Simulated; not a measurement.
# V_N (0) in a 72-atom cell of AlN (P6_3mc), part 2 of 2

One charge state (0) of a vacancy in AlN (P6_3mc), run in a cell of 72 host atoms with 1 N taken out.

Plane-wave PAW DFT, r2SCAN; relaxation and single points of a defect supercell.

So far: The structure; Relaxation, r2SCAN.

**2. Relaxation, r2SCAN (continued)**

Level of this step: plane-wave PAW DFT, r2SCAN; relaxation of all atoms of a defect supercell; PAW set soft_1.

Step by step:

| step | energy less that of the first step (eV) | largest force component (eV/Å) |
| --- | --- | --- |
| 1 | 0.0000 | 2.5430 |
| 2 | -1.9990 | 1.2761 |
| 3 | -2.4538 | 1.7425 |
| 4 | -2.7634 | 0.3691 |
| 5 | -2.3798 | 1.8923 |
| 6 | -2.7897 | 0.0705 |
| 7 | -2.7919 | 0.0338 |
| 8 | -2.7927 | 0.0209 |
| 9 | -2.7929 | 0.0102 |

Relaxation step 5 was tried and not accepted.

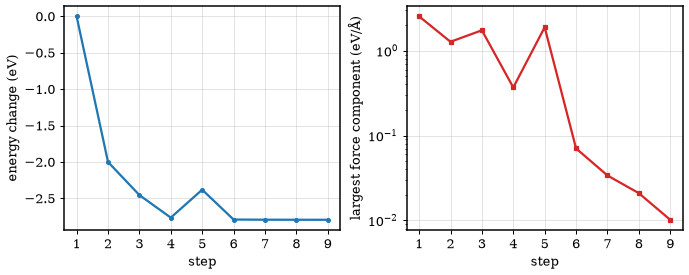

Energy and largest force along the relaxation.

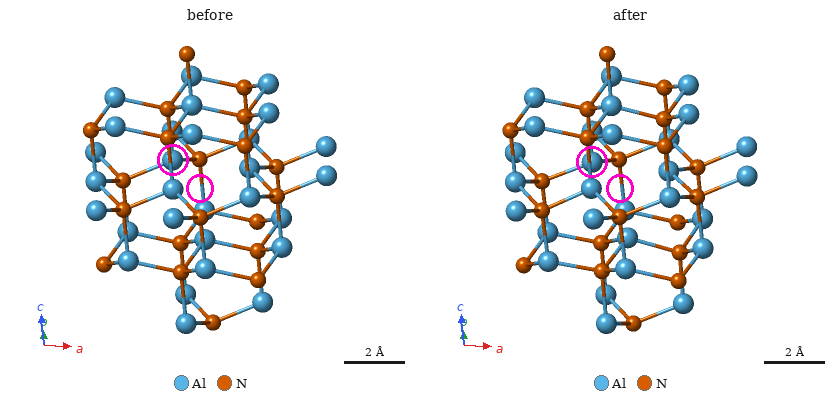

Before and after: the atoms that start within 5 Å of the centre. Al34, which moves most, is ringed if it is among them. A ring with no atom in it marks the empty centre.

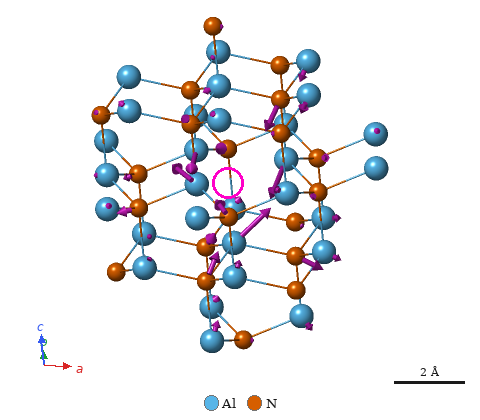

Displacements in the relaxation from the typed sites near the centre, exaggerated, the mean shift taken out; the longest in the cell stands for 0.13 Å. A ring marks the centre wherever it is empty.

The atoms that moved most (Å, from the sites as typed, ahead of the random displacement, the mean shift of all atoms taken out):

| atom | dx | dy | dz | length |
| --- | --- | --- | --- | --- |
| Al34 | 0.051 | -0.119 | -0.012 | 0.130 |
| Al33 | 0.070 | 0.064 | 0.071 | 0.119 |
| Al57 | -0.053 | -0.001 | -0.103 | 0.116 |
| Al26 | -0.095 | 0.055 | 0.020 | 0.112 |
| N63 | -0.035 | -0.022 | -0.075 | 0.085 |
| N28 | 0.007 | 0.052 | 0.054 | 0.075 |
| N27 | -0.053 | 0.039 | 0.022 | 0.070 |
| N59 | 0.051 | 0.027 | -0.036 | 0.068 |

The largest force component ends at 0.0102 eV/Å, within the tolerance of 0.02 eV/Å. The energy fell by 2.79 eV, counted from the randomly displaced start.

Neighbours of the ideal centre at the end:

| atom | distance (Å) |
| --- | --- |
| Al34 | 1.733 |
| Al57 | 1.753 |
| Al33 | 1.779 |
| Al26 | 1.785 |
| N63 | 2.885 |
| N28 | 2.905 |
| N35 | 2.933 |
| N27 | 2.950 |
| N42 | 2.966 |
| N39 | 2.970 |
| Al36 | 2.977 |
| N58 | 2.997 |
| N32 | 3.003 |

**3. Single point**

The relaxed structure is kept and the sampling changed to a 2×2×2 shifted mesh. This run also reports how far each state near the gap is spread, and the spin density at the nuclei.

The sampling is now a 2×2×2 shifted mesh.

File q0_M1.point/input.yaml:

```yaml
crystal:
  checkpoint: "../q0_M1.relax.run"
  host: checkpoint
basis:
  ecutwfc: 500
  xc_grid: 2
hamiltonian:
  xc: r2scan
  pseudopotentials: { kind: paw, paw: { folder: soft_1 } }
kpoints:
  mp_grid: { grid: [2, 2, 2], shift: [0.5, 0.5, 0.5] }
magnetization:
  spin_polarized: true
  initial_magnetization: 1
  spin_locking: { lock_magnetization: hard }
scf:
  occupations: { method: fermi_dirac, width: 0.01 }
  max_iter: 100
output:
  forces: true
  eigenvalues: true
  charged_corrections:
    epsilon: [4.49, 4.49, 4.72]
    static_epsilon: [8.15, 8.15, 9.65]
    defect_position: [0.555556, 0.444444, 0.440398]
  eigenstates: { localisation: true }
  populations: true
  efg: {}
checkpoint:
  read: "../q0_M1.relax.run"
  write: "../q0_M1.point.run"
  compress: false
  write_wavefunctions: false
  write_every: 100000
```

The run is started by

```sh
> dft run input.yaml --threads 4 --pin off --max-ram 7536MiB --backend cpu --events-out ev --progress --plain --runs-dir out
```

Numbers of over 12 decimals in the logs are rounded to 6 here.

Output:

```text
[...]
crystal.checkpoint: the structure is that of <dir>, a `relax` run, at its step 9: its result, under r2scan at a charge of 0 e; 71 atoms read, 0 with a starting moment; crystal.structure_sha256 for this input is
[...]
Crystal: 71 atoms, lattice volume = 683.507 Å³
Basis set: ecut = 500 eV, 17375 PW (Γ), exchange–correlation on 144×144×144 points (8 copies of the dense FFT grid, shifted against one another)
Bands: 213, of which v1, the nominal top of the filled ones, is band 142 counted from 1 (141 counted from 0)
Symmetry: 1 space group operations
[...]
k-points: 4 of 8 (time reversal used)
[...]
Stability of the state it starts from, as read at its close in the collinear treatment: not read, because the mixer in use, unlike msr1, does not test its closes by its own steps (another_mixer); its run was given moments
Starting moments: Σ|m| = 1 μB on 71 of 71 sites; this step starts from the density that it was given
[...]
SCF iter  11: F=-33030.018513 eV  HF=-33030.018513 eV  |F-HF|=3.64e-10  |Δ(HF+E_count)|=   3.46e-9  Δρ=5.14e-7 (↑4.89e-7 ↓5.14e-7)  dr2=4.67e-9  dr2_τ=4.18e-11  dr2_m=1.86e-10  M=1.000 μB ∫|m|=1.174 μB  ethr=7.18e-12  ⟨swp⟩=3.0  Hψ=3510  notcnv=0
SCF 1 converged in 11 iterations: F = -33030.018513 eV  dr2 = 4.67e-9
[...]
this state was not tested for a lower state beside it, because the mixer in use, unlike msr1, does not test its closes by its own steps (another_mixer; see scf.mixing.algorithm and scf.lower_state_search)
SCF converged after 11 iterations
Magnetization: 1.0000 μB (142.0000 up, 141.0000 down)
Absolute magnetization: 1.1816 μB (∫|ρ↑−ρ↓|, with the PAW one-centre terms)
[...]
Per-site moments (μB) at R_I (Å): [(-3.273867973248691e-5, 0.754097), (-2.880339903758625e-5, 0.752707), (0.031826, 0.747893), [... 68 left out ...]
Free energy (F): -33030.018513 eV
[...]
Internal energy: -33030.018513 eV  (E = F + TS)
E sigma→0 (E₀):  -33030.018513 eV
Fermi energy:    11.941410 (↑ 11.948613, ↓ 10.270601) eV
[...]
--- Forces (eV/Å), atoms counted from 1 ---
  atom   1  Al     0.05386002    -0.00515755    -0.09811213
  atom   2  Al    -0.08525335     0.07503318     0.00458869
  [... 23 atoms left out ...]
  atom  26  Al     0.04274058     0.07484730     0.07070769
  atom  27  N      0.03407032    -0.03413951     0.03127882
  atom  28  N     -0.08084729    -0.00963322     0.00632761
  [... 4 atoms left out ...]
  atom  33  Al     0.11263854    -0.06411720    -0.09312318
  atom  34  Al    -0.08155946     0.00606917     0.10445463
  atom  35  N     -0.05261379     0.02821365     0.03727629
  [... 3 atoms left out ...]
  atom  39  N     -0.10164233     0.08840447     0.08844677
  [... 2 atoms left out ...]
  atom  42  N      0.09270365    -0.03414316     0.01708903
  [... 14 atoms left out ...]
  atom  57  Al     0.01647898    -0.12400726    -0.01060109
  [... 5 atoms left out ...]
  atom  63  N     -0.02642036     0.04349473     0.00553096
  [... 8 atoms left out ...]
  max |Σ_I F_I| component: 4.48e-2 eV/Å
--- PAW observables at the nuclei: V_zz in 10²¹ V/m², potentials from the cell's mean, atoms counted from 1 ---
  [... 50 lines on atoms farther from the defect left out ...]
  atom  26  Al V_zz =    +2.364944   η = 0.2565   by run symmetry: allowed
            electrostatic potential = -1232.192688 V   contact ρ = 10109.319549 e/Å³   contact ρ_s (e/Å³): all electrons +1.365155, valence +1.313072
  atom  27  N  V_zz =    +1.478877   η = 0.1898   by run symmetry: allowed
[...]
atom  28  N  V_zz =    +1.348313   η = 0.3181   by run symmetry: allowed
[...]
atom  33  Al V_zz =    +2.548054   η = 0.5828   by run symmetry: allowed
[...]
atom  34  Al V_zz =    +2.212899   η = 0.2980   by run symmetry: allowed
[...]
atom  35  N  V_zz =    +1.277057   η = 0.3066   by run symmetry: allowed
[...]
atom  39  N  V_zz =    +0.808602   η = 0.3832   by run symmetry: allowed
[...]
atom  42  N  V_zz =    +1.474560   η = 0.0729   by run symmetry: allowed
[...]
atom  57  Al V_zz =    +1.973979   η = 0.6621   by run symmetry: allowed
[...]
atom  63  N  V_zz =    +1.366474   η = 0.1661   by run symmetry: allowed
[...]
--- Band table (eV; the first three rows and the last of 8) ---
[...]
[... further k-points left out ...]
--- Löwdin populations: 71 sites ---
  site symbol       q [e]    m [muB]
     0     Al      1.8269     0.0016
     1     Al      1.8315     0.0047
  [... 23 atoms left out ...]
    25     Al      2.1190     0.1967
    26      N      6.0830    -0.0022
    27      N      6.0837    -0.0016
  [... 4 atoms left out ...]
    32     Al      2.1084     0.1577
    33     Al      2.1194     0.1512
    34      N      6.0865     0.0025
  [... 3 atoms left out ...]
    38      N      6.0953     0.0258
  [... 2 atoms left out ...]
    41      N      6.0842     0.0052
  [... 14 atoms left out ...]
    56     Al      2.1066     0.1410
  [... 5 atoms left out ...]
    62      N      6.0814    -0.0037
  [... 8 atoms left out ...]
  spilling = 0.008782 (of n_electrons = 283.000000)
```

Elapsed: 2.9 min, on 4 threads of Arm Neoverse V2, shared host; peak memory 4.2 GiB; 11 min of CPU time.

Under r2SCAN at a 2×2×2 shifted mesh the largest force component on this structure is 0.12 eV/Å, so it isn't at rest in these settings.

States next to the filling edge at the first k-point, on the run's own zero (eigenstates.tsv). The participation number counts the atoms that a state is spread over, of 71; bands count from 0.

| spin | band | energy (eV) | occupation | participation | largest share on | share |
| --- | --- | --- | --- | --- | --- | --- |
| down | 135 | 7.207 | 1.00 | 42.6 | N39 | 0.05 |
| down | 136 | 7.371 | 1.00 | 40.6 | N38 | 0.06 |
| down | 137 | 7.397 | 1.00 | 41.3 | N38 | 0.04 |
| down | 138 | 7.468 | 1.00 | 36.9 | N12 | 0.05 |
| down | 139 | 7.568 | 1.00 | 41.5 | N54 | 0.04 |
| down | 140 | 8.017 | 1.00 | 14.5 | Al34 | 0.13 |
| down | 141 | 12.522 | 0.00 | 11.7 | Al57 | 0.17 |
| down | 142 | 12.673 | 0.00 | 13.0 | Al33 | 0.15 |
| down | 143 | 12.815 | 0.00 | 11.8 | Al34 | 0.18 |
| down | 144 | 14.100 | 0.00 | 66.1 | Al69 | 0.03 |
| down | 145 | 14.183 | 0.00 | 66.7 | Al33 | 0.02 |
| up | 136 | 7.356 | 1.00 | 39.7 | N38 | 0.06 |
| up | 137 | 7.381 | 1.00 | 42.7 | N54 | 0.04 |
| up | 138 | 7.459 | 1.00 | 37.1 | N12 | 0.05 |
| up | 139 | 7.553 | 1.00 | 41.2 | N54 | 0.04 |
| up | 140 | 7.772 | 1.00 | 19.2 | Al34 | 0.10 |
| up | 141 | 11.141 | 1.00 | 10.3 | Al26 | 0.17 |
| up | 142 | 12.534 | 0.00 | 12.9 | Al34 | 0.14 |
| up | 143 | 12.658 | 0.00 | 12.7 | Al57 | 0.14 |
| up | 144 | 13.920 | 0.00 | 45.1 | Al26 | 0.06 |
| up | 145 | 14.133 | 0.00 | 64.9 | Al56 | 0.03 |
| up | 146 | 14.219 | 0.00 | 61.5 | Al6 | 0.03 |

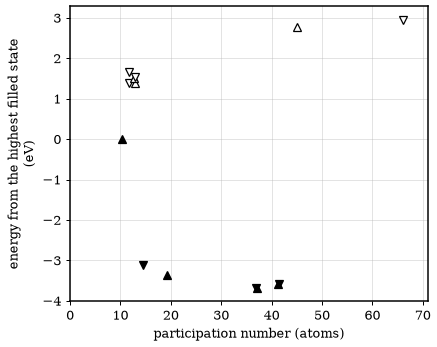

States next to the filling edge at the first k-point: energy against spread. Filled marks are occupied, open marks empty; triangles up and down are the spins.

Under r2SCAN at the first k-point of a 2×2×2 shifted mesh, the highest filled state is spin up, spread over 10 of 71 atoms, and the lowest empty one, 1.38 eV above it, is spin down, spread over 12 of 71 atoms.

Valence electrons by atom (Löwdin), nearest atoms first, with the excess over far atoms of the same element, which can also hold differences between inequivalent host sites (the log counts sites from 0):

| atom | distance from the centre (Å) | electrons | excess |
| --- | --- | --- | --- |
| Al34 | 1.73 | 2.119 | 0.292 |
| Al57 | 1.75 | 2.107 | 0.279 |
| Al33 | 1.78 | 2.108 | 0.281 |
| Al26 | 1.78 | 2.119 | 0.291 |
| N63 | 2.89 | 6.081 | -0.022 |
| N28 | 2.91 | 6.084 | -0.020 |
| N35 | 2.93 | 6.086 | -0.017 |
| N27 | 2.95 | 6.083 | -0.021 |

The largest moments in the atoms' spheres: N59 0.04, N3 0.03, N11 0.03, N32 0.03, Al26 0.03, N66 0.02 μB.

Isotropic hyperfine couplings from the contact spin densities (Fermi contact term with core polarisation, no dipolar part), the largest:

| atom | isotope | distance from the centre (Å) | contact spin density (e/Å³) | A (MHz) |
| --- | --- | --- | --- | --- |
| Al26 | 27Al | 1.78 | 1.37 | 235.8 |
| Al57 | 27Al | 1.75 | 1.20 | 206.5 |
| Al33 | 27Al | 1.78 | 0.988 | 170.6 |
| Al34 | 27Al | 1.73 | 0.648 | 112.0 |
| Al18 | 27Al | 4.64 | 0.191 | 33.0 |
| N59 | 14N | 3.04 | 0.538 | 25.8 |
| Al10 | 27Al | 4.63 | 0.140 | 24.1 |
| Al61 | 27Al | 4.63 | 0.128 | 22.1 |
| N3 | 14N | 3.06 | 0.384 | 18.4 |
| N11 | 14N | 3.04 | 0.335 | 16.1 |

From the caveats of place-levels on the r2SCAN run of this state at a 2×2×2 shifted mesh, each cut to its opening words:

- charge 0 (1 μB): its displacements don't fall off away from the defect: farther atoms stand 0.016 Å off the host's places
- charge 0 (1 μB): flagged: stability check not made

**4. Results**

* charge: 0
* total moment: 1.00 μB, locked in the input
* energy gained in the first finished relaxation of this state as set up: 2.79 eV, from the randomly displaced start
* largest displacement from the ideal sites: 0.13 Å
* atoms nearest to the centre: Al 1.73, Al 1.75, Al 1.78, Al 1.78, N 2.89, N 2.91, N 2.93, N 2.95 Å
* highest filled state at the first k-point: spin up, spread over 10 of 71 atoms
* lowest empty state at the first k-point: 1.38 eV above it, spin down, spread over 12 of 71 atoms
* largest contact hyperfine coupling: 236 MHz (27Al, Al26)

What this shows: At charge 0 the cell relaxes by 2.79 eV from its start (a figure that depends in part on that start) in its first finished relaxation; after the last one (r2SCAN) atoms stand up to 0.13 Å from the ideal sites; at the first k-point the highest filled state is spread over 10 of 71 atoms and the lowest empty one lies 1.38 eV above it. place-levels (r2SCAN) holds charge 0 at 1 μB, and puts (+1/0) at 3.69 eV and (0/−1) at 4.49 eV above the valence top, with a gap of 5.73 eV. The energy fell by 2.793 eV from the randomly displaced start; against the sites as typed, Al34 ends farthest off, by 0.13 Å, once the mean shift is taken out. What this leaves open: r2SCAN makes the gap too small and tends to spread out bound carriers; force components of up to 0.12 eV/Å remain in a run at the final settings.

[Logs are printed without paths, hosts, clocks, repeated set-up lines and the standing remarks that a program may print on its own settings, such as how far it seeks lower states.]

[Hosts, paths, dates, database ids (printed as entryN), source tags and the programs' standing remarks are cut or masked in the printed files.]

[A defect's name tells the site on which it was built; relaxed atoms can leave that site.]

[For some hosts the program warned that the k-mesh of the response run may be too coarse for force constants and the static dielectric constant; such warnings are not shown here.]
